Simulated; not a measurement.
## Be: 7 runs along one coordinate

System: Be (P6₃/mmc, 2 atoms in the cell).
Method: Kohn-Sham DFT of a periodic cell, PBE, built-in PAW earlier set, no spin polarisation.

The 7 runs differ only in the geometry, by an even scaling of the cell at fixed fractional positions. The structure derives from an entry of the Crystallography Open Database.

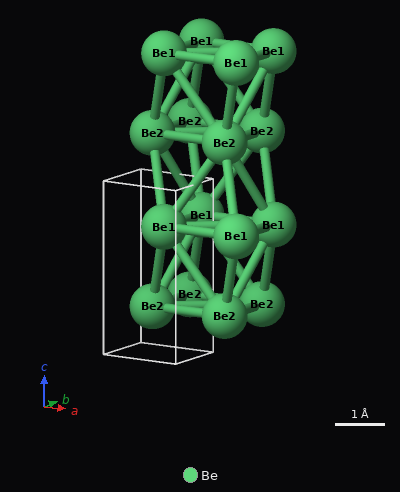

Figure 1. The structure of run 4 (ball-and-stick view of the cell of the calculation, repeated 2 × 2 × 2, seen slightly off an axis; atoms are numbered from 1 in the order of the input). An atom can appear more than once, as a periodic image.

**Input of run 4**
```yaml
crystal:
  lattice:
    - [2.2853, 0.0, 0.0]
    - [-1.14265, 1.9791278553, 0.0]
    - [0.0, 0.0, 3.5842]
  atoms:
    - { symbol: Be, position: [0.6666666667, 0.3333333333, 0.75] }
    - { symbol: Be, position: [0.3333333333, 0.6666666667, 0.25] }
hamiltonian:
  xc: pbe
  pseudopotentials: { kind: paw, level: accurate }
kpoints:
  mp_grid: { grid: [13, 13, 8] }
scf:
  occupations: { method: fermi_dirac, width: 0.05 }
output:
  forces: true
  stress: true
  eigenvalues: true
```

Command:
```bash
dft run input.yaml --threads 2 --pin off --max-ram 5632MiB --backend cpu --events-out ev --progress --plain --runs-dir out
```

Run 5 differs from it as follows:
```diff
-    - [2.2853, 0.0, 0.0]
-    - [-1.14265, 1.9791278553, 0.0]
-    - [0.0, 0.0, 3.5842]
+    - [2.3004348782, 0.0, 0.0]
+    - [-1.1502174391, 1.9922350443, 0.0]
+    - [0.0, 0.0, 3.6079371156]
```

**Results, with one run withheld**

```csv
run,volume per atom (Å³),"free energy per atom, from the lowest run given (meV)",pressure (GPa)
1,7.619,4.40,4.97
2,7.781,0.83,2.14
3,7.943,0.00,−0.45
4,8.105,1.68,−2.83
5,8.268,?,?
6,8.430,11.73,−6.99
7,8.592,19.75,−8.82
```

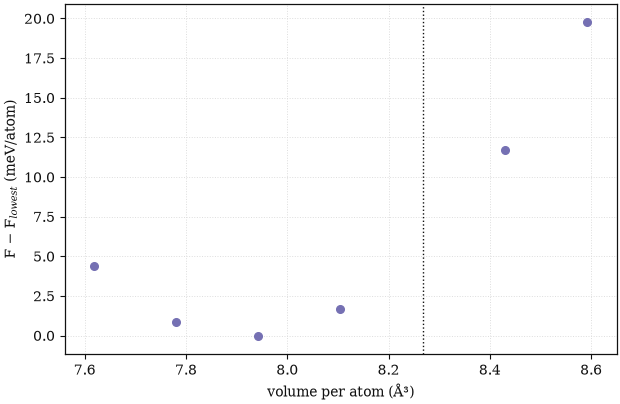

Figure 2. Free energy per atom of the runs given; the dotted line marks run 5.

Estimate the energy of run 5 from the others.

A cubic polynomial in V^(−2/3) (the Birch–Murnaghan form), fitted to the 6 runs given, misses them by at most 0.01 meV per atom. With x = V^(−2/3) − 0.24863 Å⁻², it reads F = 1.054 − 688.72 x + 1.0905e+05 x² − 1.6379e+05 x³ (meV per atom). At run 5 it gives 5.66 meV per atom, and the run itself gives 5.65. The slope of the fit gives a pressure −dF/dV of −5.00 GPa there, and the run prints −5.00 GPa. The fit has its minimum at 7.914 Å³ per atom, where V d²F/dV² gives 123 GPa. Cell shape and fractional positions are held, so this is the stiffness under even scaling; the relaxed bulk modulus wasn't computed.

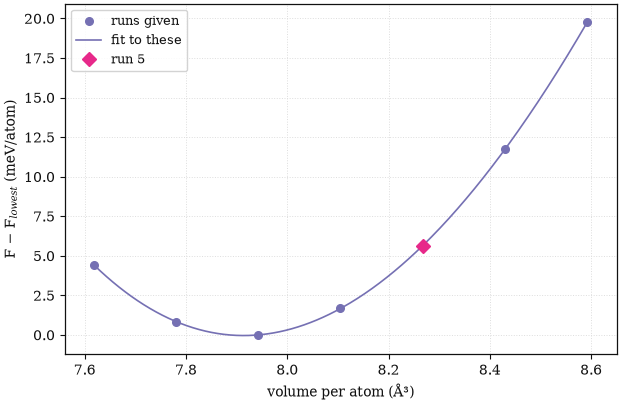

Figure 3. The fit and the withheld run.

**Output, shortened to warnings, some set-up lines, iterations and results (run 5)**
```
Basis set: ecut = 1007 eV, 1177 PW (Γ), exchange–correlation on 72×72×108 points (8 copies of the dense FFT grid, shifted against one another)
Symmetry: 24 space group operations
k-points: 105 of 1352
Initial density: superposition of atomic densities (chi_scale 0.1, normalization cell)
[...]
SCF iter   1: F=—  HF=-803.912410 eV  |F-HF|=—  |Δ(HF+E_count)|=         —  Δρ=1.75e-2  dr2=2.54e-2  ethr=3.10e-3  ⟨swp⟩=4.8  Hψ=6006  notcnv=0
SCF iter   2: F=—  HF=-803.889760 eV  |F-HF|=—  |Δ(HF+E_count)|=   2.26e-2  Δρ=8.03e-3  dr2=5.44e-3  ethr=3.18e-4  ⟨swp⟩=2.0  Hψ=2097  notcnv=0
SCF iter   3: F=—  HF=-803.884287 eV  |F-HF|=—  |Δ(HF+E_count)|=   5.47e-3  Δρ=3.11e-4  dr2=5.97e-6  ethr=6.80e-5  ⟨swp⟩=2.9  Hψ=1649  notcnv=0
SCF iter   4: F=—  HF=-803.884285 eV  |F-HF|=—  |Δ(HF+E_count)|=   1.63e-6  Δρ=2.34e-5  dr2=4.50e-8  ethr=1.25e-9  ⟨swp⟩=5.0  Hψ=4048  notcnv=0
SCF iter   5: F=-803.884285 eV  HF=-803.884285 eV  |F-HF|=5.23e-12  |Δ(HF+E_count)|=   1.64e-8  Δρ=1.00e-6  dr2=4.93e-11  ethr=5.62e-10  ⟨swp⟩=2.0  Hψ=2521  notcnv=0
SCF 1 converged in 5 iterations: F = -803.884285 eV  dr2 = 4.93e-11
SCF converged after 5 iterations
Free energy (F): -803.884285 eV
Harris-Foulkes:  -803.884285 eV  (|F-HF|=5.23e-12)
Internal energy: -803.883172 eV  (E = F + TS)
E sigma→0 (E₀):  -803.883728 eV
Entropy (-TS):   -0.001114 eV (-0.557 meV/atom)
Fermi energy:    8.342795 eV
--- Per-component energies (eV) ---
  E_band       = -352.524028
  E_kinetic    = 140.971928
  E_local      = -522.098113  (includes V_loc(G=0)·N_el)
  E_nonlocal   = -102.426935
  E_hartree    = 89.956226
  E_xc         = -53.137316
  E_vxc        = -68.719020  (∫ρ·V_xc dr)
  E_paw        = -28.146867  (= ΣΔE_a)
  E_vpaw       = 19.835859  (= ΣTr[D̂ρ^β])
  E_aug_tail   = -0.000172  (compensation charges beyond the density's cutoff)
  E_ewald      = -329.001923
  E_smearing   = -0.001114  (= −TS)
  E_closure    = -0.000000  (closes the sum)
  Σ components = -803.884285   (vs F -803.884285, Δ=0.00e0)
--- Forces (eV/Å), atoms counted from 1 ---
  atom   1  Be     0.00000000     0.00000000    -0.00000000
  atom   2  Be     0.00000000    -0.00000000     0.00000000
  max |Σ_I F_I| component: 7.40e-17 eV/Å
--- Stress (GPa, compression-positive) ---
       -4.532546      -0.000000       0.000000
       -0.000000      -4.532546       0.000000
        0.000000       0.000000      -5.936474
  P = ⅓ Tr σ = -5.0005 GPa (-50.005 kbar)
```

Time and hardware: 7 timed runs behind this (PBE single point; inputs of 2 atoms) took 1.3 to 1.4 s of wall time each (median 1.4 s), on 2 threads of Arm Neoverse V2. The hosts were shared with other jobs. The program was a development build.
